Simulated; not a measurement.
**C₄H₁₂Hf: one molecule under many settings**

How do the results and run time of C₄H₁₂Hf respond when the settings are drawn wide?

Program: an electronic-structure code, Gaussian basis. Level of theory: the settings change from run to run. These are calculated values, not measurements.

1 further run of the same task is left out (for a known fault of the program).

### Step 1. The molecule

The geometry comes from an earlier relaxation with PBE0-D4 in a triple-zeta def2 set; it is a stationary point, not always the lowest conformer. Hf takes a core potential in def2 sets; no spin-orbit term is included.

SMILES `[CH3][Hf]([CH3])([CH3])[CH3]`, 17 atoms, charge 0, spin multiplicity 1.

Atoms are counted from 1 here; the program's logs count them from 0.

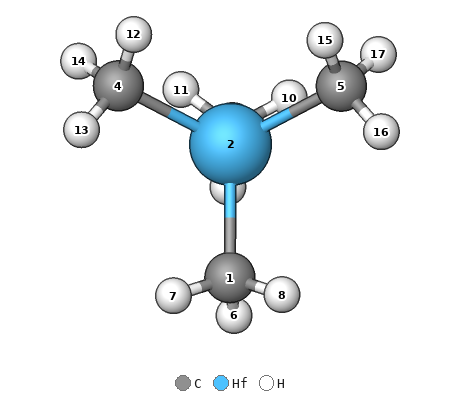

The geometry (carbon grey, hafnium blue, hydrogen white); atoms are numbered from 1 in the order of the file.

### Step 2. wB97M-V/def2-mTZVP

Set apart from the defaults: finite nuclei.

Contents of in.yaml:

```yaml
crystal:
  periodic: [false, false, false]
  atoms:
    - {symbol: C, position_ang: [-1.140225, 0.636449, 1.791661]}
    - {symbol: Hf, position_ang: [-0.000151, -0.000173, -0.000059]}
    - {symbol: C, position_ang: [1.959663, 1.035776, -0.035598]}
    - {symbol: C, position_ang: [0.324185, -2.192232, 0.070785]}
    - {symbol: C, position_ang: [-1.143789, 0.519864, -1.826876]}
    - {symbol: H, position_ang: [-0.601103, 1.402348, 2.363500]}
    - {symbol: H, position_ang: [-1.328436, -0.203857, 2.471871]}
    - {symbol: H, position_ang: [-2.115917, 1.060065, 1.521587]}
    - {symbol: H, position_ang: [2.112218, 1.644790, 0.864623]}
    - {symbol: H, position_ang: [2.047708, 1.706558, -0.899890]}
    - {symbol: H, position_ang: [2.793303, 0.324063, -0.091038]}
    - {symbol: H, position_ang: [-0.062992, -2.688508, -0.828271]}
    - {symbol: H, position_ang: [-0.176835, -2.647989, 0.934340]}
    - {symbol: H, position_ang: [1.390403, -2.441400, 0.145357]}
    - {symbol: H, position_ang: [-1.437335, -0.375712, -2.389257]}
    - {symbol: H, position_ang: [-2.063619, 1.068297, -1.586785]}
    - {symbol: H, position_ang: [-0.557097, 1.151661, -2.505950]}
basis:
  gaussian: {orbitals: def2-mTZVP, nuclear_model: gaussian}
hamiltonian: {xc: {name: wB97M-V}}
output: {forces: true}
```

On the command line:

```sh
$ dft run in.yaml --threads 2 --pin off --events-out ev --progress --plain --max-ram 22528MiB --backend cpu
```

The program printed (excerpt; [...] marks lines left out):

```text
Functional definition: wB97M-V
  name "wB97M-V"
  cite "Mardirossian & Head-Gordon, J. Chem. Phys. 144, 214110 (2016) doi:10.1063/1.4952647"
  cite "Becke, J. Chem. Phys. 107, 8554 (1997) doi:10.1063/1.475007"
  cite "Vydrov & Van Voorhis, J. Chem. Phys. 133, 244103 (2010) doi:10.1063/1.3521275"
  # Of w^i u^j: cxij and so on, Table III.
[...]
  gx(w, u) = 1 - cx + cx01*u + cx10*w
  gss(w, u) = css00 + css04*u^4 + css10*w + css20*w^2 + css43*w^4*u^3
  gos(w, u) = cos00 + cos10*w + (cos20 + cos21*u)*w^2 + (cos60 + cos61*u)*w^6
[...]
      + integral(e_c_pw_mod_opposite_spin*gos(b97_w_opposite, b97_u_opposite)) + vv10(b, c)
1539 factors; integrals over basis functions are off by at most 1.1e-3 eV
481 factors; integrals over basis functions are off by at most 5.3e-6 eV
[...]
mean field -5645.99694234 eV, -207.4865606369 hartree, gradient 2.9e-5 eV, S^2 0.000000; 0 other end points of the search recorded, 0 dependent functions left out
[...]
reference -5645.99700402 eV, -207.4865629036 hartree; 24, 24 occupied and 124, 124 virtual orbitals, 1539 factors
Total energy: -5645.99700402 eV, -207.4865629036 hartree
Atom 0 at    -1.140225     0.636449     1.791661 Å, force     0.013395    -0.007314    -0.023504 eV/Å
Atom 1 at    -0.000151    -0.000173    -0.000059 Å, force    -0.000653     0.001116    -0.000465 eV/Å
Atom 2 at     1.959663     1.035776    -0.035598 Å, force    -0.020850    -0.009994    -0.000881 eV/Å
Atom 3 at     0.324185    -2.192232     0.070785 Å, force    -0.004621     0.025879    -0.002122 eV/Å
Atom 4 at    -1.143789     0.519864    -1.826876 Å, force     0.013463    -0.006314     0.021369 eV/Å
Atom 5 at    -0.601103     1.402348     2.363500 Å, force    -0.062571    -0.021248     0.022653 eV/Å
Atom 6 at    -1.328436    -0.203857     2.471871 Å, force    -0.023043     0.063342     0.017471 eV/Å
Atom 7 at    -2.115917     1.060065     1.521587 Å, force     0.019315    -0.004898     0.067441 eV/Å
Atom 8 at     2.112218     1.644790     0.864623 Å, force     0.049890    -0.004558    -0.052336 eV/Å
Atom 9 at     2.047708     1.706558    -0.899890 Å, force     0.052373    -0.008471     0.050179 eV/Å
Atom 10 at     2.793303     0.324063    -0.091038 Å, force     0.010257     0.071480     0.001824 eV/Å
Atom 11 at    -0.062992    -2.688508    -0.828271 Å, force     0.032172    -0.037233     0.052834 eV/Å
Atom 12 at    -0.176835    -2.647989     0.934340 Å, force     0.037455    -0.039919    -0.046634 eV/Å
Atom 13 at     1.390403    -2.441400     0.145357 Å, force    -0.050059    -0.051507    -0.001351 eV/Å
Atom 14 at    -1.437335    -0.375712    -2.389257 Å, force    -0.018191     0.065855    -0.022650 eV/Å
Atom 15 at    -2.063619     1.068297    -1.586785 Å, force     0.018652    -0.015298    -0.067848 eV/Å
Atom 16 at    -0.557097     1.151661    -2.505950 Å, force    -0.066984    -0.020918    -0.015980 eV/Å
Dipole moment:    -0.000031    -0.000088     0.000051 e Å
```

It took 21 s on 2 threads of AMD EPYC 7R13, shared host.

Largest force 0.073 eV/Å, dipole 0.00 D.

### Step 3. r2SCANh/ANO-RCC-VTZP

Set apart from the defaults: a grid of angular degree 47, D3(BJ) dispersion.

in.yaml, as its differences from that of step 2:

```diff
@@ -21,4 +21,4 @@
 basis:
-  gaussian: {orbitals: def2-mTZVP, nuclear_model: gaussian}
-hamiltonian: {xc: {name: wB97M-V}}
+  gaussian: {orbitals: ANO-RCC-VTZP, final_grid: {core_spheres: 20, valence_spheres: 16, degree: 47}}
+hamiltonian: {xc: {name: r2SCANh}, dispersion: d3bj}
 output: {forces: true}
```

On the command line:

```sh
$ dft run in.yaml --threads 2 --pin off --events-out ev --progress --plain --max-ram 22528MiB --backend cuda --devices 0, --max-vram 18GiB
```

The program printed (excerpt; [...] marks lines left out):

```text
Warning: the engine holds no damping parameters fitted to this dispersion correction and functional, so the run takes those fitted to r2scanh beside the three-body term, which d3bj leaves out (hamiltonian.dispersion, under Limitations)
Functional definition: r2SCANh
  name "r2SCANh"
  cite "Bursch, Neugebauer, Ehlert & Grimme, J. Chem. Phys. 156, 134105 (2022) doi:10.1063/5.0086040"
  cite "Furness, Kaplan, Ning, Perdew & Sun, J. Phys. Chem. Lett. 11, 8208 (2020) doi:10.1021/acs.jpclett.0c02405"
  cite "Furness, Kaplan, Ning, Perdew & Sun, J. Phys. Chem. Lett. 11, 9248 (2020) doi:10.1021/acs.jpclett.0c03077"
  parent r2scan
[...]
2658 factors; their error is unknown
[...]
mean field -414696.85296452 eV, -15239.8282548235 hartree, gradient 3.6e-5 eV, S^2 0.000000; 0 other end points of the search recorded, 0 dependent functions left out
[...]
reference -414696.85298776 eV, -15239.8282556776 hartree; 54, 54 occupied and 338, 338 virtual orbitals, 2658 factors
[...]
Atom 6 at    -1.328436    -0.203857     2.471871 Å, force     0.018135     0.068008    -0.058085 eV/Å
Atom 7 at    -2.115917     1.060065     1.521587 Å, force     0.083157    -0.037258     0.019487 eV/Å
Atom 8 at     2.112218     1.644790     0.864623 Å, force    -0.015518    -0.054835    -0.077242 eV/Å
Atom 9 at     2.047708     1.706558    -0.899890 Å, force    -0.011392    -0.060002     0.076573 eV/Å
Atom 10 at     2.793303     0.324063    -0.091038 Å, force    -0.075071     0.059880     0.004196 eV/Å
Atom 11 at    -0.062992    -2.688508    -0.828271 Å, force     0.033554     0.045585     0.076641 eV/Å
Atom 12 at    -0.176835    -2.647989     0.934340 Å, force     0.041661     0.041681    -0.074133 eV/Å
Atom 13 at     1.390403    -2.441400     0.145357 Å, force    -0.091205     0.024142    -0.005486 eV/Å
Atom 14 at    -1.437335    -0.375712    -2.389257 Å, force     0.025798     0.075653     0.050834 eV/Å
Atom 15 at    -2.063619     1.068297    -1.586785 Å, force     0.081188    -0.047213    -0.017912 eV/Å
Atom 16 at    -0.557097     1.151661    -2.505950 Å, force    -0.048301    -0.055710     0.060598 eV/Å
Dipole moment:    -0.000002    -0.000074     0.000041 e Å
```

Run time: 18 s. Hardware: 1 × H100 (card shared with other runs) with 2 threads of AMD EPYC 7R13, shared host; peak host memory 1.7 GiB.

Largest force 0.264 eV/Å, dipole 0.00 D.

### Step 4. PBE/def2-mTZVPP

This run has atoms shaken by 0.08 Å, a grid of angular degree 47, D4 dispersion.

Contents of in.yaml:

```yaml
crystal:
  periodic: [false, false, false]
  atoms:
    - {symbol: C, position_ang: [-1.088233, 0.702002, 1.786532]}
    - {symbol: Hf, position_ang: [-0.032693, -0.078296, -0.019648]}
    - {symbol: C, position_ang: [2.067445, 1.020811, -0.047950]}
    - {symbol: C, position_ang: [0.541671, -2.178220, 0.003906]}
    - {symbol: C, position_ang: [-1.103537, 0.696749, -1.806319]}
    - {symbol: H, position_ang: [-0.585234, 1.303998, 2.317858]}
    - {symbol: H, position_ang: [-1.359656, -0.235597, 2.465776]}
    - {symbol: H, position_ang: [-2.110966, 1.106031, 1.500997]}
    - {symbol: H, position_ang: [2.092639, 1.752069, 0.890123]}
    - {symbol: H, position_ang: [2.094296, 1.824686, -0.997675]}
    - {symbol: H, position_ang: [2.860705, 0.394150, -0.076917]}
    - {symbol: H, position_ang: [-0.031413, -2.527080, -0.829009]}
    - {symbol: H, position_ang: [-0.189740, -2.625403, 0.856947]}
    - {symbol: H, position_ang: [1.386944, -2.509032, 0.200613]}
    - {symbol: H, position_ang: [-1.548718, -0.338389, -2.494613]}
    - {symbol: H, position_ang: [-2.102144, 1.187354, -1.633568]}
    - {symbol: H, position_ang: [-0.676266, 1.128555, -2.603700]}
basis:
  gaussian: {orbitals: def2-mTZVPP, final_grid: {core_spheres: 20, valence_spheres: 16, degree: 47}}
hamiltonian: {xc: {name: PBE}, dispersion: d4}
output: {forces: true}
```

On the command line:

```sh
$ dft run in.yaml --threads 2 --pin off --events-out ev --progress --plain --max-ram 22528MiB --backend cpu
```

The program printed:

```text
Functional definition: PBE
  name "PBE"
  cite "Perdew, Burke & Ernzerhof, Phys. Rev. Lett. 77, 3865 (1996) doi:10.1103/PhysRevLett.77.3865"
  parent pbe
  parameter kappa = 0.804
  parameter beta = 0.06672455060314922
  exchange = pbe_x(kappa = kappa, mu = beta*pi^2/3)
  correlation = pbe_c(beta = beta)
1760 factors; their error is unknown
mean field evaluation 1: about -5608.6055 eV, gradient 1.2e2 eV
mean field evaluation 2: about -5520.0266 eV, gradient 2.0e2 eV
mean field evaluation 4: about -5641.4114 eV, gradient 2.0e1 eV
mean field evaluation 8: about -5642.6402 eV, gradient 1.6e-1 eV
mean field evaluation 16: about -5642.6236 eV, gradient 5.0e-4 eV
mean field -5642.62359467 eV, -207.3625923964 hartree, gradient 1.0e-5 eV, S^2 0.000000; 0 other end points of the search recorded, 0 dependent functions left out
the calculation of the forces begins
reference -5642.62364182 eV, -207.3625941292 hartree; 24, 24 occupied and 148, 148 virtual orbitals, 1760 factors
Total energy: -5642.92343409 eV, -207.3736112919 hartree
Atom 0 at    -1.088233     0.702002     1.786532 Å, force    -5.359369    -6.814209    -3.516782 eV/Å
Atom 1 at    -0.032693    -0.078296    -0.019648 Å, force     1.700834     2.093867    -0.011165 eV/Å
Atom 2 at     2.067445     1.020811    -0.047950 Å, force    -4.394195     4.921918    -0.407160 eV/Å
Atom 3 at     0.541671    -2.178220     0.003906 Å, force   -10.158272     2.683914     1.104370 eV/Å
Atom 4 at    -1.103537     0.696749    -1.806319 Å, force    -3.950961    -4.729726     0.895127 eV/Å
Atom 5 at    -0.585234     1.303998     2.317858 Å, force     3.932756     5.079234     4.335194 eV/Å
Atom 6 at    -1.359656    -0.235597     2.465776 Å, force     0.505406     1.498129    -0.980802 eV/Å
Atom 7 at    -2.110966     1.106031     1.500997 Å, force     0.916486    -0.069350     0.230571 eV/Å
Atom 8 at     2.092639     1.752069     0.890123 Å, force     0.138639    -1.436111    -1.490871 eV/Å
Atom 9 at     2.094296     1.824686    -0.997675 Å, force    -0.005122    -2.054973     2.073968 eV/Å
Atom 10 at     2.860705     0.394150    -0.076917 Å, force     2.987006    -2.066297    -0.070432 eV/Å
Atom 11 at    -0.031413    -2.527080    -0.829009 Å, force     0.170780    -0.873969    -1.451635 eV/Å
Atom 12 at    -0.189740    -2.625403     0.856947 Å, force     1.331986     0.868388    -1.084271 eV/Å
Atom 13 at     1.386944    -2.509032     0.200613 Å, force     8.307995    -3.435388     1.278533 eV/Å
Atom 14 at    -1.548718    -0.338389    -2.494613 Å, force     1.059447     2.084143     1.929443 eV/Å
Atom 15 at    -2.102144     1.187354    -1.633568 Å, force     0.658064    -0.035650     0.151932 eV/Å
Atom 16 at    -0.676266     1.128555    -2.603700 Å, force     2.158519     2.286078    -2.986021 eV/Å
Dipole moment:    -0.173386    -0.148196    -0.005675 e Å
```

It took 8 s on 2 threads of AMD EPYC 7R13, shared host.

Largest force 10.565 eV/Å, dipole 1.10 D.

(Part 1 of 2 ends here.)
